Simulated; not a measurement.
# The vacancy V_N in GaN (P6_3mc) at charge +1, part 2 of 2

One charge state (+1) of a vacancy in GaN (P6_3mc), run in a cell of 72 host atoms with 1 N taken out.

Plane-wave PAW DFT, r2SCAN; relaxation and single points of a defect supercell at fixed charge in a uniform background.

So far: The starting structure; Relaxation, r2SCAN.

## Step 3: Levels and charges at this geometry

Level of this step: plane-wave PAW DFT, r2SCAN; single point of a charged defect supercell on the structure relaxed with r2SCAN; PAW set soft_1.

The relaxed structure is kept and the sampling changed to a 2×2×2 shifted mesh. This run also reports how far each state near the gap is spread.

The sampling is now a 2×2×2 shifted mesh.

The input, qp1.point/input.yaml:

```yaml
crystal:
  checkpoint: "../qp1.relax.run"
  host: checkpoint
total_charge: 1
basis:
  ecutwfc: 500
  xc_grid: 2
hamiltonian:
  xc: r2scan
  pseudopotentials: { kind: paw, paw: { folder: soft_1 } }
kpoints:
  mp_grid: { grid: [2, 2, 2], shift: [0.5, 0.5, 0.5] }
scf:
  occupations: { method: fermi_dirac, width: 0.01 }
  max_iter: 100
output:
  forces: true
  eigenvalues: true
  charged_corrections:
    epsilon: [5.83, 5.83, 6.02]
    static_epsilon: [10.1, 10.1, 11.19]
    defect_position: [0.555556, 0.444444, 0.437947]
  eigenstates: { localisation: true }
  populations: true
  band_densities: [{ bands: [v1, v1] }, { bands: [c1, c1] }]
  write_density: true
  write_potential: true
  volumetric_format: npy
checkpoint:
  read: "../qp1.relax.run"
  write: "../qp1.point.run"
  compress: false
  write_wavefunctions: false
  write_every: 100000
```

Started as:

```console
$ dft run input.yaml --threads 8 --pin off --max-ram 15073MiB --backend cpu --events-out ev --progress --plain --runs-dir out
```

Numbers of over 12 decimals in the logs are rounded to 6 here.

Output:

```text
[...]
crystal.checkpoint: the structure is that of <dir>, a `relax` run, at its step 6: its result, under r2scan at a charge of 1 e; 71 atoms read, 0 with a starting moment; crystal.structure_sha256 for this input is
[...]
Crystal: 71 atoms, lattice volume = 818.845 Å³
Basis set: ecut = 500 eV, 20899 PW (Γ), exchange–correlation on 144×144×160 points (8 copies of the dense FFT grid, shifted against one another)
Bands: 392, of which v1, the nominal top of the filled ones, is band 321 counted from 1 (320 counted from 0)
Symmetry: 1 space group operations
[...]
k-points: 4 of 8 (time reversal used)
[...]
Stability of the state it starts from, as read at its close in the unpolarized treatment: not read negative (Ritz values of 1 − χ₀K, real part plus size of imaginary part, from 1.2 to 1.5, by its mixing steps under no symmetry)
[...]
SCF iter   8: F=-149972.956387 eV  HF=-149972.956387 eV  |F-HF|=1.17e-8  |Δ(HF+E_count)|=   5.74e-8  Δρ=1.74e-6  dr2=2.65e-8  dr2_τ=2.78e-9  ethr=1.56e-11  ⟨swp⟩=6.5  Hψ=8006  notcnv=0
SCF 1 converged in 8 iterations: F = -149972.956387 eV  dr2 = 2.65e-8
[...]
SCF converged after 8 iterations
Free energy (F): -149972.956387 eV
[...]
Internal energy: -149972.956387 eV  (E = F + TS)
E sigma→0 (E₀):  -149972.956387 eV
Fermi energy:    10.774759 eV
[...]
--- Forces (eV/Å), atoms counted from 1 ---
  atom   1  Ga    -0.00798759     0.00971066    -0.06041360
  atom   2  Ga    -0.04247128     0.03202021     0.02708973
  [... 23 atoms left out ...]
  atom  26  Ga     0.01195031     0.01475138     0.00278050
  [... 1 atom left out ...]
  atom  28  N     -0.00706446     0.01048766    -0.01558401
  [... 3 atoms left out ...]
  atom  32  N      0.00926263    -0.02643617     0.01855690
  atom  33  Ga     0.01722985    -0.00474563    -0.05988404
  atom  34  Ga    -0.04844107     0.02225923     0.03781184
  atom  35  N     -0.00150293    -0.00445525     0.03187218
  [... 3 atoms left out ...]
  atom  39  N      0.00079789     0.00398485    -0.02333688
  [... 17 atoms left out ...]
  atom  57  Ga     0.00462804    -0.02466371     0.00285630
  [... 1 atom left out ...]
  atom  59  N     -0.01710496    -0.00079401    -0.02160457
  [... 3 atoms left out ...]
  atom  63  N      0.02335771     0.00717519     0.00461168
  [... 8 atoms left out ...]
  max |Σ_I F_I| component: 8.02e-3 eV/Å
[...]
F Makov-Payne    = n/a  (the rows are of the electrons' constant alone; dft place-levels tells what screens the charge)
[...]
--- Band table (eV) ---
[...]
[... further k-points left out ...]
--- Löwdin populations: 71 sites ---
  site symbol       q [e]
     0     Ga     12.1371
     1     Ga     12.1380
  [... 23 atoms left out ...]
    25     Ga     12.2972
  [... 1 atom left out ...]
    27      N      5.8006
  [... 3 atoms left out ...]
    31      N      5.8008
    32     Ga     12.2825
    33     Ga     12.3109
    34      N      5.8010
  [... 3 atoms left out ...]
    38      N      5.8004
  [... 17 atoms left out ...]
    56     Ga     12.2977
  [... 1 atom left out ...]
    58      N      5.8006
  [... 3 atoms left out ...]
    62      N      5.8007
  [... 8 atoms left out ...]
  spilling = 0.001698 (of n_electrons = 642.000000)
--- Band densities, each state counted as filled ---
  window                                       electrons  max residual (eV)  cut levels
  bands: [v1, v1]                               2.000000             2.3e-9           0
  bands: [c1, c1]                               2.000000             2.1e-4           0
```

The job ended after 84 s (8 threads of Arm Neoverse V2, shared host; peak memory 7.2 GiB).

Under r2SCAN at a 2×2×2 shifted mesh the largest force component on this structure is 0.07 eV/Å.

From eigenstates.tsv, first k-point; energies on the run's zero. The participation number counts the atoms that a state is spread over, of 71; bands count from 0.

```tsv
spin	band	energy (eV)	occupation	participation	largest share on	share
both	315	8.703	2.00	41.1	N38	0.05
both	316	8.726	2.00	42.0	N62	0.05
both	317	8.792	2.00	39.9	N43	0.04
both	318	8.973	2.00	42.6	N54	0.04
both	319	9.028	2.00	41.2	N23	0.04
both	320	9.283	2.00	18.2	Ga34	0.11
both	321	12.266	0.00	11.3	Ga57	0.20
both	322	12.579	0.00	10.5	Ga33	0.26
both	323	12.636	0.00	10.2	Ga34	0.25
both	324	13.544	0.00	64.0	Ga57	0.04
both	325	14.187	0.00	60.6	N47	0.03
```

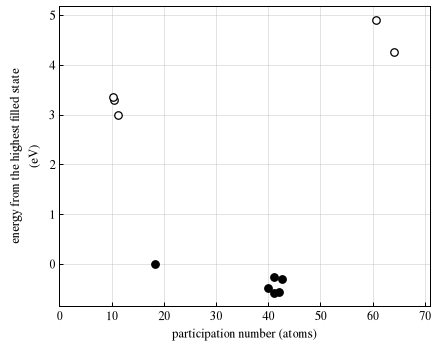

States next to the filling edge at the first k-point: energy against spread. Filled marks are occupied, open marks empty.

Under r2SCAN at the first k-point of a 2×2×2 shifted mesh, the highest filled state is spread over 18 of 71 atoms, and the lowest empty one, 2.98 eV above it, is spread over 11 of 71 atoms.

Löwdin populations of the atoms near the centre, and their excess over far atoms of the same element, which can also hold differences between inequivalent host sites (the log counts sites from 0):

```tsv
atom	distance from the centre (Å)	electrons	excess
Ga34	1.95	12.311	0.172
Ga26	1.97	12.297	0.158
Ga57	1.97	12.298	0.158
Ga33	1.98	12.283	0.143
N39	3.16	5.800	-0.011
N32	3.16	5.801	-0.011
N28	3.16	5.801	-0.011
N59	3.16	5.801	-0.011
```

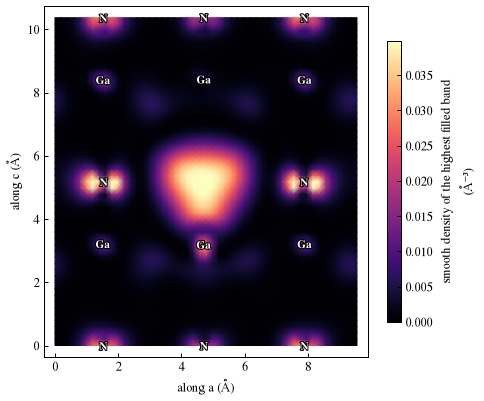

Smooth density of the highest filled band in the ac plane at fractional y = 0.444, through the centre, with atoms of Ga and N within 0.45 Å of it.

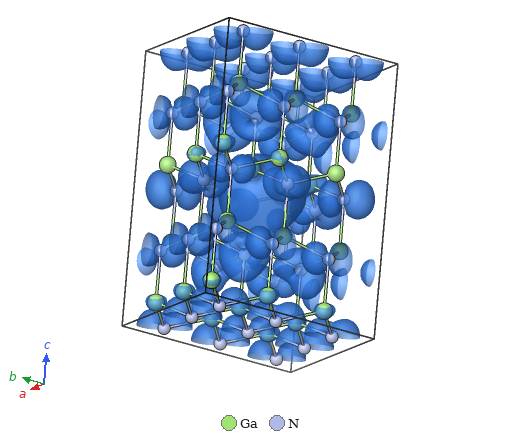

Surface of smooth density of the highest filled band = 0.0051 Å⁻³, which holds about 70 % of the integral of its size.

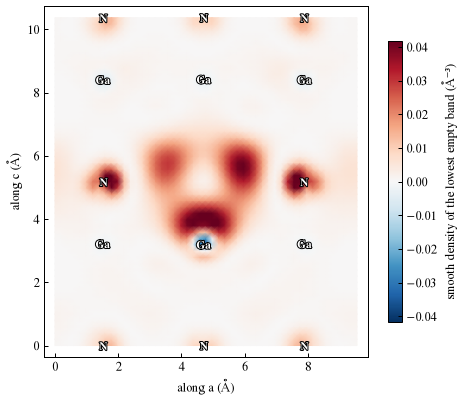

Smooth density of the lowest empty band in the ac plane at fractional y = 0.444, through the centre, with atoms of Ga and N within 0.45 Å of it.

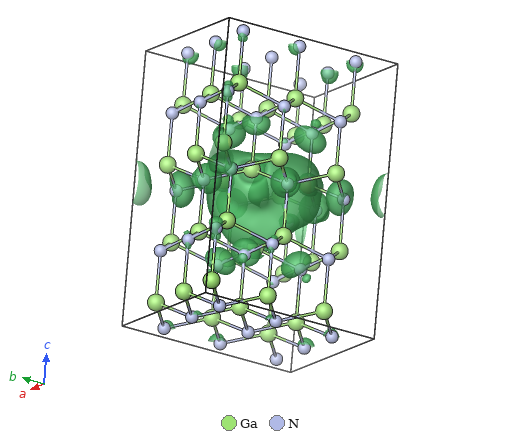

Surfaces of smooth density of the lowest empty band = ±0.011 Å⁻³, which hold about 50 % of the integral of its size. The two colours are the two signs.

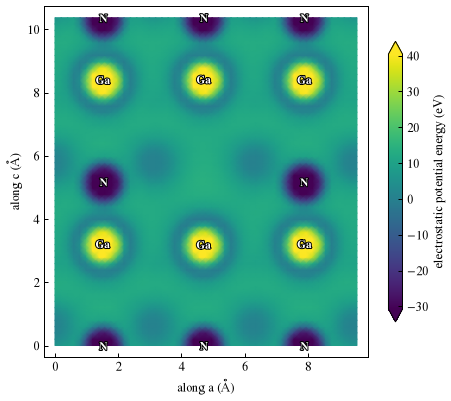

Electrostatic potential energy in the ac plane at fractional y = 0.444, through the centre, with atoms of Ga and N within 0.45 Å of it. With pseudopotentials it is smooth inside the atoms' cores, unlike the true potential.

From the caveats of place-levels on the r2SCAN run of this state at a 2×2×2 shifted mesh, each cut to its opening words:

- charge +1: it parts from the run at its places by a charge that spreads by about 1.9 Å along one vector (1.4 Å or more is wide), by its potential at epsilon [5.83, 5.83, [...]

## Step 4: What came out

```
charge                                                                 : +1
total moment                                                           : none, the run has no spin polarisation
energy gained in the first finished relaxation of this state as set up : 2.04 eV, from the randomly displaced start
largest displacement from the ideal sites                              : 0.03 Å
atoms nearest to the centre                                            : Ga 1.95, Ga 1.97, Ga 1.97, Ga 1.98, N 3.16, N 3.16, N 3.16, N 3.16, N 3.16, N 3.16, N 3.17, N 3.17, N 3.17, N 3.17 Å
highest filled state at the first k-point                              : spread over 18 of 71 atoms
lowest empty state at the first k-point                                : 2.98 eV above it, spread over 11 of 71 atoms
```

**Reading.** At charge +1 the cell relaxes by 2.04 eV from its start (a figure that depends in part on that start) in its first finished relaxation; after the last one (r2SCAN) atoms stand up to 0.03 Å from the ideal sites; at the first k-point the highest filled state is spread over 18 of 71 atoms and the lowest empty one lies 2.98 eV above it. place-levels (r2SCAN) holds charge +1 at 0 μB, and puts (+2/+1) at -0.18 eV and (+1/0) at 2.45 eV above the valence top, with a gap of 2.35 eV. The energy fell by 2.044 eV from the randomly displaced start; against the sites as typed, Ga33 ends farthest off, by 0.03 Å, once the mean shift is taken out. Against a neutral run at the same places, place-levels reads the difference in charge as wide (1.86 Å where it is widest against the cell, wide from 1.43 Å); the carrier so read can be that of either run. Keep in mind: r2SCAN makes the gap too small and tends to spread out bound carriers.

[Logs are printed without paths, hosts, clocks, repeated set-up lines and the standing remarks that a program may print on its own settings, such as how far it seeks lower states.]

[Hosts, paths, dates, database ids (printed as entryN), source tags and the programs' standing remarks are cut or masked in the printed files.]

[A defect's name tells the site on which it was built; relaxed atoms can leave that site.]

[For some hosts the program warned that the k-mesh of the response run may be too coarse for force constants and the static dielectric constant; such warnings are not shown here.]
